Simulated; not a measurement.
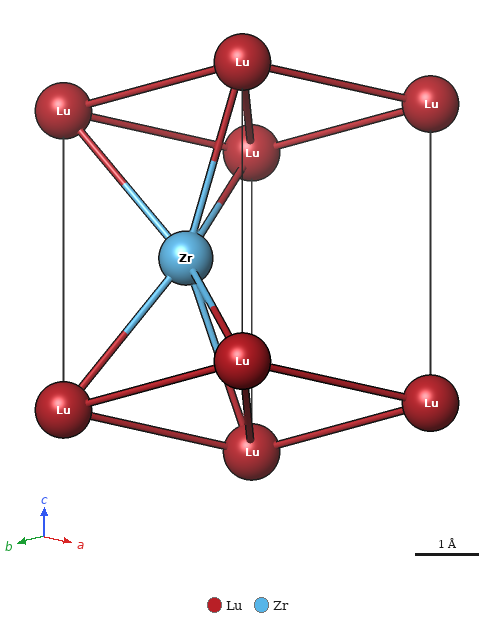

Fig. 1: The structure (ball-and-stick view of the cell of the calculation, seen at an oblique angle).

## Single-point calculation, with input and output: LuZr (part 1 of 2)

The run: single-point calculation of LuZr (P-6m2, 2 atoms in the cell). Method and program: DFT, r2SCAN, PAW with the program's default frozen-core files, scalar-relativistic, spin-polarised.

The structure derives from a Materials Project entry. It belongs to a series of runs on one base structure; here: free moments from the typed start, PAW files.

### Input file
```yaml
crystal:
  lattice:
    - [3.3717317774, 0.0, 0.0]
    - [-1.6858658887, 2.920005374, 0.0]
    - [0.0, 0.0, 5.26147191]
  atoms:
    - { symbol: Lu, position: [0.0, 0.0, 0.0] }
    - { symbol: Zr, position: [0.3333333333, 0.6666666667, 0.5], spin: 1.0 }
magnetization:
  spin_polarized: true
kpoints:
  mp_grid: { grid: [10, 10, 6] }
scf:
  occupations: { method: fermi_dirac, width: 0.05 }
  lower_state_search: "off"
hamiltonian:
  xc: r2scan
  pseudopotentials: { kind: paw }
output:
  forces: true
  stress: true
  eigenvalues: true
  populations: true
  dos: { projected: true, de: 0.1, e_range: [-8, 5] }
  write_density: true
  write_potential: true
  elf: true
  volumetric_format: npy
```

Machine: 1 thread of Arm Neoverse V2, 24 GiB of memory available, shared host.

Launched with:
```bash
dft run input.yaml --threads 1 --pin off --max-ram 3072MiB --backend cpu --events-out ev --progress --plain --runs-dir out
```

### Output
```
Lu: projections on atomic orbitals take those of the free atom [Kr 4d10] 4f14 5s2 5p6 5d1 6s2, of charge +0.00 (hamiltonian.pseudopotentials.projection_atoms); the dataset's partial waves leave at most 5.1e-5 of an orbital's norm unspanned inside its sphere
Engine: dft, aarch64-unknown-linux-gnu
Pseudopotentials: kind: paw
Pseudopotential: Lu, paw, valence charge 25, recommended cutoff 500 eV (meta_gga), Lu.paw
Pseudopotential: Zr, paw, valence charge 12, recommended cutoff 500 eV (meta_gga), Zr.paw
Functional definition: r2SCAN
  parameter k0 = 0.174
  parameter k1 = 0.065
  parameter a1 = 4.9479
  exchange = r2scan_x(k0 = k0, k1 = k1, a1 = a1)
  correlation = r2scan_c
Crystal: 2 atoms, lattice volume = 51.802 Å³
Basis set: ecut = 500 eV, 1339 PW (Γ), exchange–correlation on 100×100×160 points (64 copies of the dense FFT grid, shifted against one another)
Bands: 23, of which v1, the nominal top of the filled ones, is band 19 counted from 1 (18 counted from 0)
Symmetry: 12 space group operations
Space group: P-6m2 (ITA 187), of the structure as read, at distance tolerance 3.7e-5 Å
Magnetic group: BNS 187.209 (UNI 1439), of the structure as read, at distance tolerance 3.7e-5 Å
k-points: 56 of 600 (time reversal used)
Non-local potential: Lu, projectors of the file, l = 0: 3, l = 1: 2, l = 2: 2, l = 3: 3
Non-local potential: Zr, projectors of the file, l = 0: 3, l = 1: 2, l = 2: 2, l = 3: 2
PAW form: soft (Blöchl's): semilocal exchange-correlation on the pseudo side does not see the compensation charge
PAW frozen core: Lu, regenerated for the run's functional (the file was generated under x = pbe(κ = 0.804, μ = 0.2195149727645171), c = pbe(β = 0.06672455060314922))
PAW frozen core: Zr, regenerated for the run's functional (the file was generated under x = pbe(κ = 0.804, μ = 0.2195149727645171), c = pbe(β = 0.06672455060314922))
PAW one-centre angular grid: Lu, 974 points (default); XC on 160 Gauss nodes
PAW one-centre angular grid: Zr, 590 points (default); XC on 160 Gauss nodes
Initial density: superposition of atomic densities (chi_scale 0.1, normalization cell)
Starting moments: Σ|m| = 1 μB on 1 of 2 sites
Initial wavefunctions: pseudopotential atomic-orbital guess
Functional: x = r2scan, c = r2scan; τ floored in thin density (d = 2e-4 eV/Å³)
iter 1 solved again at ethr=1.48e-3 eV; its pass at ethr=3.10e-3 eV (dr2=5.47e-1 eV) is discarded
SCF iter   1: F=-18938.436753 eV  HF=-18938.494050 eV  |F-HF|=5.73e-2  |Δ(HF+E_count)|=         —  Δρ=2.97e-2 (↑2.97e-2 ↓1.93e-2)  dr2=5.47e-1  dr2_τ=1.88e-2  dr2_m=2.18e-1  M=0.397 μB ∫|m|=0.419 μB  β_m=0.30  ethr=1.48e-3  ⟨swp⟩=1.0  Hψ=16099  notcnv=0
preconditioner: auto → Kerker (q_TF=auto, 2.579 Å⁻¹)  [metal: Δε(μ)=0.003 eV  Ē_g=14.012 eV  σ=0.050 eV  W_gap=0.01  n_scr=22 (ndim 8)  ℏωp=29.6 eV  f_vac=0.000  D(μ)=2.30/eV (n_scr^D=22)]
spin=Collinear: Kerker preconditioning applied to the charge; magnetization (m = ρ↑ − ρ↓) channel mixes plain (no charge-response kernel on spin).
SCF iter   2: F=-18938.510843 eV  HF=-18938.610667 eV  |F-HF|=9.98e-2  |Δ(HF+E_count)|=   1.17e-1  Δρ=2.25e-2 (↑2.25e-2 ↓1.52e-2)  dr2=3.87e-1  dr2_τ=2.98e-3  dr2_m=1.19e-1  M=0.350 μB ∫|m|=0.373 μB  β_m=0.30  ethr=1.48e-3  ⟨swp⟩=2.6  Hψ=4282  notcnv=0  κ⁻¹=1.0e0(r=1)
SCF iter   3: F=-18938.616715 eV  HF=-18938.603007 eV  |F-HF|=1.37e-2  |Δ(HF+E_count)|=   7.66e-3  Δρ=1.32e-2 (↑1.09e-2 ↓1.32e-2)  dr2=1.67e-2  dr2_τ=2.35e-3  dr2_m=6.25e-2  M=0.329 μB ∫|m|=0.347 μB  β_m=0.30  ethr=1.05e-3  ⟨swp⟩=2.7  Hψ=5631  notcnv=0  κ⁻¹=9.2e-3(r=2)
SCF iter   4: F=-18938.641797 eV  HF=-18938.617465 eV  |F-HF|=2.43e-2  |Δ(HF+E_count)|=   1.45e-2  Δρ=9.68e-3 (↑8.22e-3 ↓9.68e-3)  dr2=6.97e-3  dr2_τ=6.93e-4  dr2_m=3.57e-2  M=0.290 μB ∫|m|=0.309 μB  β_m=0.30  ethr=4.53e-5  ⟨swp⟩=2.2  Hψ=6086  notcnv=0  defer=2  κ⁻¹=1.9e-3(r=3)
SCF iter   5: F=-18938.645308 eV  HF=-18938.633405 eV  |F-HF|=1.19e-2  |Δ(HF+E_count)|=   1.59e-2  Δρ=6.82e-3 (↑6.46e-3 ↓6.82e-3)  dr2=1.27e-3  dr2_τ=3.51e-4  dr2_m=2.06e-2  M=0.258 μB ∫|m|=0.277 μB  β_m=0.30  ethr=1.88e-5  ⟨swp⟩=2.0  Hψ=4945  notcnv=0  defer=2  κ⁻¹=1.2e-3(r=4)
SCF iter   6: F=-18938.647739 eV  HF=-18938.640183 eV  |F-HF|=7.56e-3  |Δ(HF+E_count)|=   6.78e-3  Δρ=5.18e-3 (↑5.18e-3 ↓4.98e-3)  dr2=1.05e-3  dr2_τ=1.85e-4  dr2_m=1.21e-2  M=0.232 μB ∫|m|=0.250 μB  β_m=0.30  ethr=3.44e-6  ⟨swp⟩=2.0  Hψ=5101  notcnv=0  defer=4  κ⁻¹=4.6e-5(r=5)
SCF iter   7: F=-18938.649326 eV  HF=-18938.644307 eV  |F-HF|=5.02e-3  |Δ(HF+E_count)|=   4.12e-3  Δρ=3.93e-3 (↑3.93e-3 ↓3.86e-3)  dr2=5.51e-4  dr2_τ=9.39e-5  dr2_m=7.13e-3  M=0.208 μB ∫|m|=0.226 μB  β_m=0.30  ethr=2.84e-6  ⟨swp⟩=2.1  Hψ=4252  notcnv=0  defer=4  κ⁻¹=6.2e-6(r=6)
SCF iter   8: F=-18938.650579 eV  HF=-18938.646970 eV  |F-HF|=3.61e-3  |Δ(HF+E_count)|=   2.66e-3  Δρ=3.06e-3 (↑2.98e-3 ↓3.06e-3)  dr2=8.42e-5  dr2_τ=5.57e-5  dr2_m=4.33e-3  M=0.188 μB ∫|m|=0.204 μB  β_m=0.74  ethr=1.49e-6  ⟨swp⟩=2.0  Hψ=5103  notcnv=0  defer=4
Mixer restart at iter 8: flushing history
spin-set hold released at iteration 8 (site moments contracting): the magnetisation degrees of freedom join the quasi-Newton model from the next iteration; the mixer history was flushed
SCF iter   9: F=-18938.652101 eV  HF=-18938.650952 eV  |F-HF|=1.15e-3  |Δ(HF+E_count)|=   3.98e-3  Δρ=1.44e-3 (↑1.40e-3 ↓1.44e-3)  dr2=5.55e-5  dr2_τ=4.20e-5  dr2_m=9.49e-4  M=0.146 μB ∫|m|=0.160 μB  β_m=1.20  ethr=2.28e-7  ⟨swp⟩=2.1  Hψ=4584  notcnv=0  defer=2  κ⁻¹=1.0e0(r=1)
SCF iter  10: F=-18938.653555 eV  HF=-18938.653136 eV  |F-HF|=4.19e-4  |Δ(HF+E_count)|=   2.18e-3  Δρ=4.25e-4 (↑3.96e-4 ↓4.25e-4)  dr2=4.10e-5  dr2_τ=7.37e-6  dr2_m=7.45e-5  M=0.082 μB ∫|m|=0.090 μB  β_m=1.20  ethr=1.50e-7  ⟨swp⟩=2.9  Hψ=5081  notcnv=0  defer=3  κ⁻¹=1.9e-2(r=2)
SCF iter  11: F=-18938.654031 eV  HF=-18938.653894 eV  |F-HF|=1.37e-4  |Δ(HF+E_count)|=   7.58e-4  Δρ=1.27e-4 (↑1.27e-4 ↓1.25e-4)  dr2=1.90e-5  dr2_τ=3.21e-7  dr2_m=5.16e-6  M=0.038 μB ∫|m|=0.041 μB  β_m=1.20  ethr=1.11e-7  ⟨swp⟩=2.6  Hψ=5131  notcnv=0  defer=1  κ⁻¹=4.3e-3(r=3)
SCF iter  12: F=-18938.654109 eV  HF=-18938.654083 eV  |F-HF|=2.58e-5  |Δ(HF+E_count)|=   1.89e-4  Δρ=6.49e-5 (↑6.49e-5 ↓3.83e-5)  dr2=5.99e-6  dr2_τ=4.65e-8  dr2_m=6.36e-7  M=0.017 μB ∫|m|=0.019 μB  β_m=1.20  ethr=5.14e-8  ⟨swp⟩=2.6  Hψ=4888  notcnv=0  defer=1  κ⁻¹=6.9e-4(r=4)
SCF iter  13: F=-18938.654121 eV  HF=-18938.654119 eV  |F-HF|=1.86e-6  |Δ(HF+E_count)|=   3.67e-5  Δρ=3.77e-5 (↑3.77e-5 ↓3.06e-5)  dr2=5.37e-7  dr2_τ=3.05e-8  dr2_m=4.70e-7  M=0.006 μB ∫|m|=0.011 μB  β_m=1.20  ethr=1.62e-8  ⟨swp⟩=2.7  Hψ=4808  notcnv=0  defer=1  κ⁻¹=1.8e-4(r=5)
SCF iter  14: F=-18938.654127 eV  HF=-18938.654125 eV  |F-HF|=1.91e-6  |Δ(HF+E_count)|=   5.42e-6  Δρ=2.05e-5 (↑2.05e-5 ↓1.86e-5)  dr2=2.19e-7  dr2_τ=8.28e-9  dr2_m=1.21e-7  M=0.006 μB ∫|m|=0.008 μB  β_m=1.20  ethr=1.45e-9  ⟨swp⟩=3.3  Hψ=6479  notcnv=0  defer=1  κ⁻¹=4.2e-5(r=6)
SCF iter  15: F=-18938.654129 eV  HF=-18938.654128 eV  |F-HF|=9.32e-7  |Δ(HF+E_count)|=   3.09e-6  Δρ=1.36e-5 (↑1.36e-5 ↓1.22e-5)  dr2=1.15e-7  dr2_τ=4.10e-9  dr2_m=4.07e-8  M=0.005 μB ∫|m|=0.005 μB  β_m=1.20  ethr=2.70e-10  ⟨swp⟩=13.4  Hψ=27032  notcnv=0  κ⁻¹=1.4e-5(r=7)
iter 16 did not close the SCF: its close was put off for a magnetic moment that had not settled (scf_convergence_deferred on its scf_iter line)
SCF iter  16: F=-18938.654130 eV  HF=-18938.654130 eV  |F-HF|=9.80e-8  |Δ(HF+E_count)|=   1.92e-6  Δρ=7.68e-6 (↑7.68e-6 ↓6.82e-6)  dr2=2.82e-8  dr2_τ=1.21e-9  dr2_m=1.63e-8  M=0.003 μB ∫|m|=0.003 μB  β_m=1.20  ethr=2.70e-10  ⟨swp⟩=13.1  Hψ=26280  notcnv=0  κ⁻¹=3.8e-6(r=8)
iter 17 did not close the SCF: its close was put off for a magnetic moment that had not settled (scf_convergence_deferred on its scf_iter line)
SCF iter  17: F=-18938.654130 eV  HF=-18938.654130 eV  |F-HF|=3.51e-8  |Δ(HF+E_count)|=   4.68e-7  Δρ=2.92e-6 (↑2.92e-6 ↓2.78e-6)  dr2=3.39e-9  dr2_τ=2.44e-10  dr2_m=3.27e-9  M=0.001 μB ∫|m|=0.001 μB  β_m=1.20  ethr=7.63e-11  ⟨swp⟩=7.1  Hψ=21110  notcnv=0  κ⁻¹=6.4e-6(r=8)
iter 18 did not close the SCF: its close was put off for a magnetic moment that had not settled (scf_convergence_deferred on its scf_iter line)
SCF iter  18: F=-18938.654130 eV  HF=-18938.654130 eV  |F-HF|=1.42e-8  |Δ(HF+E_count)|=   8.80e-8  Δρ=1.99e-6 (↑1.99e-6 ↓1.82e-6)  dr2=1.64e-9  dr2_τ=9.19e-11  dr2_m=1.21e-9  M=0.001 μB ∫|m|=0.001 μB  β_m=1.20  ethr=9.15e-12  ⟨swp⟩=6.5  Hψ=19338  notcnv=0  κ⁻¹=6.4e-6(r=8)
iter 19 did not close the SCF: its close was put off for a magnetic moment that had not settled (scf_convergence_deferred on its scf_iter line)
SCF iter  19: F=-18938.654130 eV  HF=-18938.654130 eV  |F-HF|=8.35e-9  |Δ(HF+E_count)|=   2.61e-8  Δρ=1.45e-6 (↑1.45e-6 ↓1.39e-6)  dr2=3.74e-10  dr2_τ=5.50e-11  dr2_m=8.19e-10  M=0.001 μB ∫|m|=0.001 μB  β_m=1.20  ethr=4.43e-12  ⟨swp⟩=6.2  Hψ=19402  notcnv=0  κ⁻¹=1.1e-5(r=8)
iter 20 did not close the SCF: its close was put off for a magnetic moment that had not settled (scf_convergence_deferred on its scf_iter line)
SCF iter  20: F=-18938.654130 eV  HF=-18938.654130 eV  |F-HF|=9.83e-9  |Δ(HF+E_count)|=   1.66e-8  Δρ=9.53e-7 (↑8.23e-7 ↓9.53e-7)  dr2=2.15e-10  dr2_τ=2.53e-11  dr2_m=3.45e-10  M=0.000 μB ∫|m|=0.000 μB  β_m=1.20  ethr=1.01e-12  ⟨swp⟩=5.9  Hψ=18646  notcnv=0  κ⁻¹=1.7e-5(r=8)
iter 21 did not close the SCF: its close was put off for a magnetic moment that had not settled (scf_convergence_deferred on its scf_iter line)
SCF iter  21: F=-18938.654130 eV  HF=-18938.654130 eV  |F-HF|=4.80e-10  |Δ(HF+E_count)|=   1.93e-8  Δρ=4.27e-7 (↑4.03e-7 ↓4.27e-7)  dr2=2.79e-11  dr2_τ=4.22e-12  dr2_m=7.50e-11  M=0.000 μB ∫|m|=0.000 μB  β_m=1.20  ethr=1.00e-12  ⟨swp⟩=5.8  Hψ=18543  notcnv=0  κ⁻¹=2.2e-4(r=8)
SCF iter  22: F=-18938.654130 eV  HF=-18938.654130 eV  |F-HF|=7.17e-10  |Δ(HF+E_count)|=   2.17e-9  Δρ=1.87e-7 (↑1.69e-7 ↓1.87e-7)  dr2=9.42e-12  dr2_τ=5.63e-13  dr2_m=1.16e-11  M=0.000 μB ∫|m|=0.000 μB  ethr=1.00e-12  ⟨swp⟩=5.6  Hψ=17993  notcnv=0
WARN: the starting moments were not kept: the SCF closed with an absolute magnetisation of 9.7e-5 μB, where they sum to 1 μB in size (1 site). That is at most 0.1 of that sum. Measured as dr2_m measures the in/out step, that magnetisation stands 7.8e-10 eV from none, at or under the dr2_threshold of 1.0e-7 eV: it is no larger than a step whose dr2_m would equal this threshold. The system may hold no moment; this SCF shows only that its start led to no more than that. To try another start: raise the starting moments (crystal.atoms[].spin, magnetization.per_species, magnetization.initial_magnetization, or on a non-collinear deck that types none of these the spinor_matrix: blocks that start its atoms; where the total moment is fixed, keep their sum and leave initial_magnetization as it is; typed ones take the place of any that the run laid by itself, positive ones on a crystal's lanthanoids without a Hubbard term where scf.initial_density.shell_occupations: [] is typed) or, if the notice of its spin-set hold's release reads "site moments contracting" or "site moments show no strong build", lengthen the hold (scf.mixing.spin_hold: { on: { confirm: 4 } }). Each may lead to a state that holds a moment. A second SCF, from the converged charge density, with the starting moments and any scf.initial_density.shell_occupations laid on it anew, would have followed, and was not run: the deck does not ask for one (magnetization.retry_lost_moments is false, the default). To let it run, set magnetization.retry_lost_moments: true and run the deck again, where that key's refused combinations let it; where memory then withholds it, that run's warning says so.
SCF 1 converged in 22 iterations: F = -18938.654130 eV  dr2 = 9.42e-12
  greatest PAW one-centre occupation: 0.997 electrons in one spin orbital (limit 2), on the Lu atom at site 0 (counted from 0), in its partial waves of l = 0
```

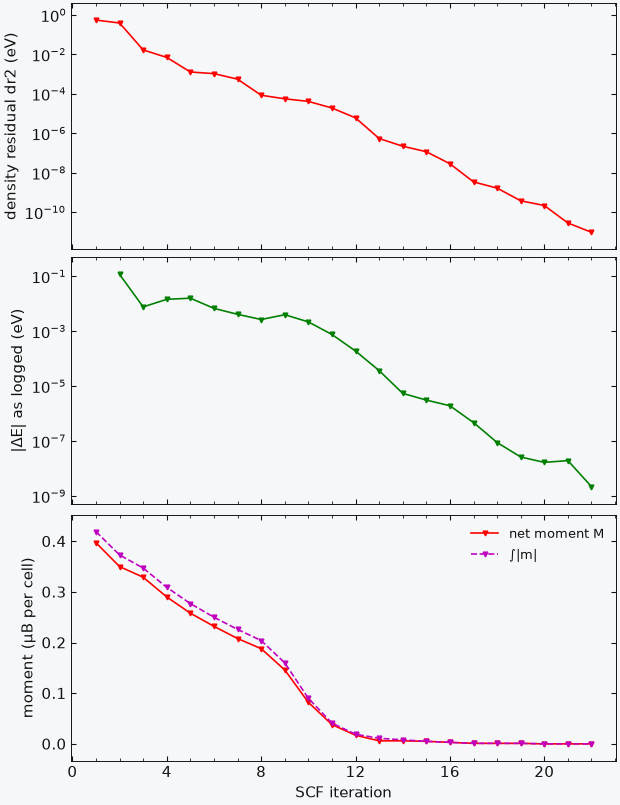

Fig. 2: Convergence of the self-consistent field: density residual dr2, size of the energy change and magnetic moment against the SCF iteration. The residual falls at every step. The net moment goes from 0.4 to 0.0 μB per cell, and ∫|m| falls to zero.

The run behind this (2 atoms in its input) took 1.7 min of wall time on one thread of Arm Neoverse V2. The machine was shared, and the program was a development build.
